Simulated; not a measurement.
# Single-point calculation, with input and output: Sn$_{3}$C

The run: single-point calculation of Sn$_{3}$C (slab, 4 atoms in the cell). Method and program: DFT, PBEsol, plane waves, PAW, no spin polarisation.

The structure derives from an entry of the Crystallography Open Database.

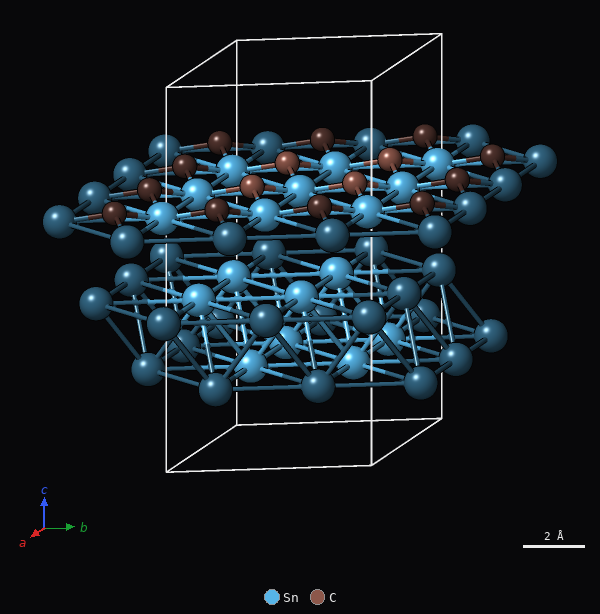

The structure as given in the input (ball-and-stick view of the 2 × 2 repeat of the cell, with the vacuum cut short, seen slightly off an axis; neighbours outside the cell are drawn fainter). An atom can appear more than once, as a periodic image.

**Input**
```yaml
crystal:
  lattice:
    - [3.2346532638, 0.0, 0.0]
    - [-1.6173266319, 3.0060423369, 0.0]
    - [0.0, 0.0, 24.4531643493]
  atoms:
    - { symbol: Sn, position: [0.2894711525, 0.578942305, 0.3476032746] }
    - { symbol: Sn, position: [0.5870914332, 0.1741828664, 0.4511752447] }
    - { symbol: Sn, position: [0.9759331587, 0.9518663173, 0.579333989] }
    - { symbol: C, position: [1.2978046196, 1.5956092392, 0.5986239022] }
basis:
  ecutwfc: "25.7 Ry"
  xc_grid: 4
kpoints:
  mp_grid: { grid: [12, 12, 1] }
hamiltonian:
  xc: pbesol
scf:
  occupations: { method: gaussian, width: 0.1 }
output:
  forces: true
  eigenvalues: true
efield:
  axis: 3
  dipole_correction: true
  ramp_width: 0.04
```

Command:
```bash
dft run input.yaml --threads 1 --pin off --max-ram 2560MiB --backend cpu --events-out ev --progress --plain --runs-dir out
```

**What the program printed**
```
Warning: basis.ecutwfc = 349.6663132609458 eV is below the records' recommended 420 eV, and the density's cutoff is lower with it unless basis.ecutrho_ratio is high enough to keep the records' density cutoff: compare with a run at a higher cutoff
Engine: dft, x86_64-unknown-linux-gnu
Pseudopotentials: kind: paw
Pseudopotential: Sn, paw, valence charge 14, recommended cutoff 420 eV (normal), Sn.paw
Pseudopotential: C, paw, valence charge 4, recommended cutoff 420 eV (normal), C.paw
Functional definition: PBEsol
  exchange = pbesol_x
  correlation = pbesol_c
Crystal: 4 atoms, lattice volume = 237.770 Å³
Basis set: ecut = 349.6663132609458 eV, 3503 PW (Γ), exchange–correlation on 80×96×600 points (64 copies of the dense FFT grid, shifted against one another)
Bands: 28, of which v1, the nominal top of the filled ones, is band 23 counted from 1 (22 counted from 0)
Symmetry: 2 space group operations
Space group: Cm (ITA 8), of the structure as read, at distance tolerance 6.2e-5 Å
k-points: 43 of 144 (time reversal used)
Non-local potential: Sn, projectors of the file, l = 0: 2, l = 1: 2, l = 2: 2, l = 3: 2
Non-local potential: C, projectors of the file, l = 0: 2, l = 1: 2, l = 2: 1
PAW form: soft (Blöchl's): semilocal exchange-correlation on the pseudo side does not see the compensation charge
PAW frozen core: Sn, regenerated for the run's functional, and the local potential with it (the file was generated under x = pbe(κ = 0.804, μ = 0.2195149727645171), c = pbe(β = 0.06672455060314922))
PAW frozen core: C, regenerated for the run's functional, and the local potential with it (the file was generated under x = pbe(κ = 0.804, μ = 0.2195149727645171), c = pbe(β = 0.06672455060314922))
PAW one-centre angular grid: Sn, 590 points (default); XC on 64 Gauss nodes
PAW one-centre angular grid: C, 110 points (default); XC on 64 Gauss nodes
Initial density: superposition of atomic densities (neutral atoms: chi_scale 0, normalization atom), corrected by the library's trained network
Initial wavefunctions: pseudopotential atomic-orbital guess
Functional: x = pbesol(κ = 0.804, μ = 0.12345679012345678), c = pbesol(β = 0.046)
SCF iter   1: F=—  HF=-18092.503019 eV  |F-HF|=—  |Δ(HF+E_count)|=         —  Δρ=7.42e-3  dr2=7.08e-1  ethr=1.77e-3  p=-0.116 e·Å  D=-8.83e-2 V/Å  ΔV_dip=2.16 eV  dr2_dipole=2.21e-1  V_vac-E_F(+/−)=6.45/4.29 eV  ⟨swp⟩=9.7  Hψ=6759  notcnv=0
efield: sawtooth ramp at fractional position 0.9531 (placed from the atoms, in the widest stretch of the axis that holds none; the zero of the levels goes with the place), width 0.0400; the density the first Hamiltonian is built on has a dipole p = -0.116 e·Å; the dipole correction subtracts the counter field D = -8.83e-2 V/Å, which shifts the + side's vacuum level by +2.16 eV against the − side's; the planar-averaged density in the ramp window peaks in size at 8.9e-6 e/Å³
preconditioner: auto → LDOS  [metal: Δε(μ)=0.055 eV  Ē_g=18.295 eV  σ=0.100 eV  W_gap=0.30  n_scr=16 (ndim 8)  ℏωp=16.3 eV  f_vac=0.593  D(μ)=1.55/eV (n_scr^D=8)  β→1.0]
SCF iter   2: F=—  HF=-18092.459960 eV  |F-HF|=—  |Δ(HF+E_count)|=   4.31e-2  Δρ=3.82e-3  dr2=9.87e-2  ethr=1.54e-3  p=-0.055 e·Å  D=-4.22e-2 V/Å  ΔV_dip=1.03 eV  dr2_dipole=1.94e-4  V_vac-E_F(+/−)=5.28/4.25 eV  ⟨swp⟩=2.3  Hψ=1884  notcnv=0  defer=27
SCF iter   3: F=—  HF=-18092.447999 eV  |F-HF|=—  |Δ(HF+E_count)|=   1.20e-2  Δρ=1.52e-3  dr2=2.76e-2  ethr=2.15e-4  p=-0.067 e·Å  D=-5.06e-2 V/Å  ΔV_dip=1.24 eV  dr2_dipole=8.33e-4  V_vac-E_F(+/−)=5.49/4.25 eV  ⟨swp⟩=2.1  Hψ=1933  notcnv=0  defer=27
SCF iter   4: F=—  HF=-18092.443223 eV  |F-HF|=—  |Δ(HF+E_count)|=   4.78e-3  Δρ=2.21e-4  dr2=1.50e-4  ethr=6.00e-5  p=-0.063 e·Å  D=-4.83e-2 V/Å  ΔV_dip=1.18 eV  dr2_dipole=3.61e-5  V_vac-E_F(+/−)=5.40/4.22 eV  ⟨swp⟩=2.0  Hψ=1765  notcnv=0  defer=27
SCF iter   5: F=—  HF=-18092.443300 eV  |F-HF|=—  |Δ(HF+E_count)|=   7.78e-5  Δρ=7.04e-5  dr2=1.78e-5  ethr=3.26e-7  p=-0.064 e·Å  D=-4.86e-2 V/Å  ΔV_dip=1.19 eV  dr2_dipole=1.30e-7  V_vac-E_F(+/−)=5.40/4.21 eV  ⟨swp⟩=2.5  Hψ=2202  notcnv=0  defer=27
SCF iter   6: F=—  HF=-18092.443278 eV  |F-HF|=—  |Δ(HF+E_count)|=   2.19e-5  Δρ=1.61e-5  dr2=9.66e-7  ethr=3.87e-8  p=-0.064 e·Å  D=-4.84e-2 V/Å  ΔV_dip=1.18 eV  dr2_dipole=1.24e-7  V_vac-E_F(+/−)=5.39/4.21 eV  ⟨swp⟩=2.0  Hψ=2194  notcnv=0  defer=26
SCF iter   7: F=-18092.443279 eV  HF=-18092.443279 eV  |F-HF|=9.40e-8  |Δ(HF+E_count)|=   8.03e-7  Δρ=4.85e-6  dr2=6.74e-8  ethr=2.17e-10  p=-0.064 e·Å  D=-4.84e-2 V/Å  ΔV_dip=1.18 eV  dr2_dipole=8.04e-10  V_vac-E_F(+/−)=5.39/4.21 eV  ⟨swp⟩=12.2  Hψ=6684  notcnv=0
SCF 1 converged in 7 iterations: F = -18092.443279 eV  dr2 = 6.74e-8
  greatest PAW one-centre occupation: 0.992 electrons in one spin orbital (limit 2), on the Sn atom at site 2 (counted from 0), in its partial waves of l = 2
```

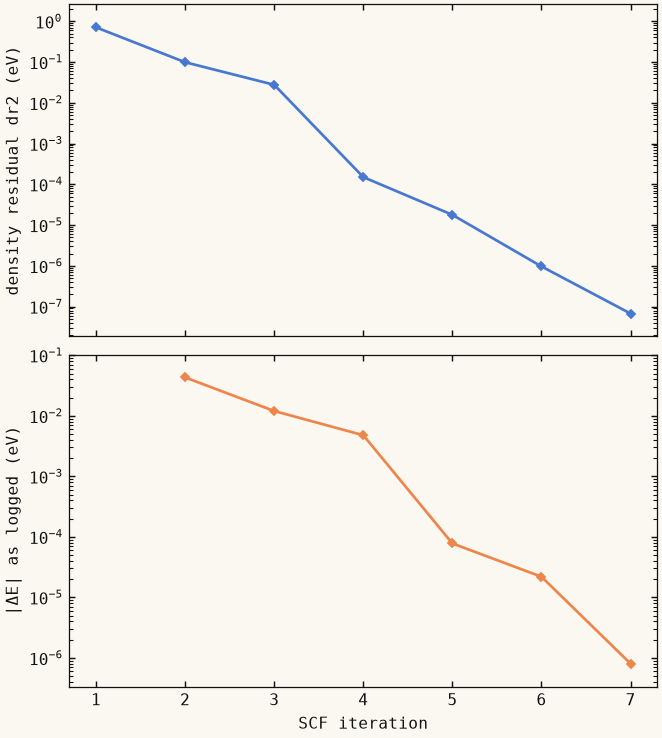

Convergence of the self-consistent field: density residual dr2 and size of the energy change against the SCF iteration. The residual falls at every step.

```
SCF converged after 7 iterations
Free energy (F): -18092.443279 eV
Harris-Foulkes:  -18092.443279 eV  (|F-HF|=9.40e-8)
Internal energy: -18092.438043 eV  (E = F + TS)
E sigma→0 (E₀):  -18092.440661 eV
Entropy (-TS):   -0.005236 eV (-1.309 meV/atom)
Fermi energy:    0.799716 eV
Dipole field:    D = -0.048394 V/Å  (p = -0.063590 e·Å, saw-weighted, corrected)
Work function:   Φ+ = 5.3940 eV   Φ− = 4.2106 eV
Levels:          The Fermi level and band energies are counted from a zero that moves with the ramp; work functions are not
--- Per-component energies (eV) ---
  E_band       = -676.018212
  E_kinetic    = 651.796968
  E_local      = -36888.579385  (includes V_loc(G=0)·N_el)
  E_nonlocal   = -63.342656
  E_hartree    = 18522.658022
  E_xc         = -1185.728312
  E_vxc        = -350.323792  (∫ρ·V_xc dr)
  E_paw        = -12290.739708  (= ΣΔE_a)
  E_vpaw       = -1070.811903  (= ΣTr[D̂ρ^β])
  E_aug_tail   = 0.000023  (compensation charges beyond the density's cutoff)
  E_efield     = 0.001539  (sawtooth field / dipole correction)
  E_vefield    = -0.085859  (∫n·V_field dr)
  E_ewald      = 13160.619846
  E_core_change = 0.875620  (= ΣΔE_core)
  E_smearing   = -0.005236  (= −TS)
  E_closure    = -0.000000  (closes the sum)
  Σ components = -18092.443279   (vs F -18092.443279, Δ=0.00e0)
--- Forces (eV/Å), atoms counted from 1 ---
  atom   1  Sn    -0.00000000    -0.02026432     0.07772721
  atom   2  Sn     0.00000000     0.02113274    -0.10840804
  atom   3  Sn    -0.00000000    -0.04079470     0.04541641
  atom   4  C      0.00000000     0.03996930    -0.01450960
  max |Σ_I F_I| component: 2.26e-4 eV/Å
--- Band table (eV; the first three rows and the last of 43) ---
  k-point 0: bands = ["-20.6144", "-20.6000", "-20.5715", "-20.5454", "-20.5309", "-20.5295", "-20.5140", "-20.4496", "-20.4126", "-20.3926", "-20.3038", "-20.2059", "-20.1512", "-19.9547", "-19.9446", "-12.4850", "-9.9748", "-7.2847", "-3.6721", "-1.2316", "0.2260", "1.1469", "2.2144", "3.9134", "5.0880", "5.8504", "6.0481", "6.2031"]
  k-point 1: bands = ["-20.6209", "-20.6001", "-20.5657", "-20.5396", "-20.5244", "-20.5239", "-20.5136", "-20.4515", "-20.4104", "-20.3970", "-20.3011", "-20.1989", "-20.1401", "-19.9539", "-19.9500", "-12.3876", "-9.8536", "-7.1728", "-3.5624", "-1.1262", "-0.4718", "0.9647", "2.3923", "4.1804", "4.8210", "5.2744", "5.9428", "6.2173"]
  k-point 2: bands = ["-20.6351", "-20.6006", "-20.5588", "-20.5258", "-20.5187", "-20.5051", "-20.5008", "-20.4525", "-20.4070", "-20.4060", "-20.3010", "-20.1735", "-20.1110", "-19.9638", "-19.9503", "-12.0944", "-9.4902", "-6.8400", "-3.2712", "-1.8622", "-0.8125", "0.5132", "2.3807", "2.8954", "4.6923", "5.0464", "5.6546", "6.1822"]
  k-point 42: bands = ["-20.5931", "-20.5873", "-20.5623", "-20.5351", "-20.5079", "-20.4888", "-20.4464", "-20.4230", "-20.4030", "-20.3560", "-20.2679", "-20.1072", "-20.0501", "-20.0250", "-19.8764", "-9.5897", "-6.2987", "-5.5630", "-4.0356", "-3.4129", "-1.6615", "-1.1025", "-0.2828", "0.7296", "1.6249", "2.3051", "3.3330", "4.6711"]
```

**Key numbers**

| quantity | value |
| --- | --- |
| outcome | converged |
| electrons treated | 46 |
| free energy | −18092.4433 eV |
| Fermi energy | 0.800 eV |
| gap on the k-point mesh | none (metallic) |
| largest force (length of the vector) | 0.110 eV/Å |
| hardware | 1 thread of Intel Xeon (Granite Rapids), 192 GiB of memory available, shared host |
| wall time | 9.1 s |
| peak memory | 0.62 GiB |

**Notes**

Settings chosen away from the usual ones: kpoints.mp_grid.grid set to [12, 12, 1] (from [10, 10, 1]); basis.ecutwfc set to 25.7 Ry (from 420); basis.xc_grid set to 4. These settings are looser than, or depart from, a standard set-up, so the numbers are not reference values for this system. Warnings of the run: the cutoff is below the recommended one.
